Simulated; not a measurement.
# Density of states of Bi₂Te₂S monolayer

Bi₂Te₂S monolayer; a = 4.317 Å in the plane. Calculated with the PBEsol functional (a plane-wave cutoff of 420 eV and 6 × 6 × 1 k-points). The curves are smoothed (Gaussian, σ = 0.3 eV). Zero is the top of the valence band.

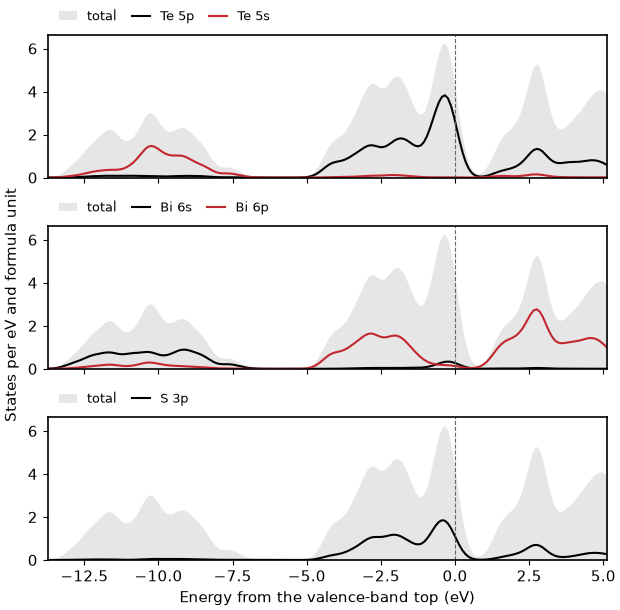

**What are the lowest empty states made of?** Mostly Bi 6p (61 %) with Te 5p (19 %), counted over 1.5 eV from the edge.

**Where in the plot is the highest peak of filled states, and what makes it?** Near −0.3 eV; mostly Te 5p (61 %) with S 3p (30 %).

**Which shell makes up most of the top of the valence band?** Mostly Te 5p (61 %) with S 3p (29 %), counted over the uppermost 1 eV.

PBEsol as a rule gives too small a gap. Spin–orbit coupling is left out. It splits the 6p states of Bi by over 1 eV, which narrows such gaps, often by several tenths of an eV.

The run (SCF, states at listed k-points, fields at the nuclei and DOS, PBEsol, Bi2Te2S, 5 atoms, k-mesh 6×6×1, cutoff 420 eV) took 7.6 s on 4 threads of AMD EPYC 9B45 (Zen 5), shared host.
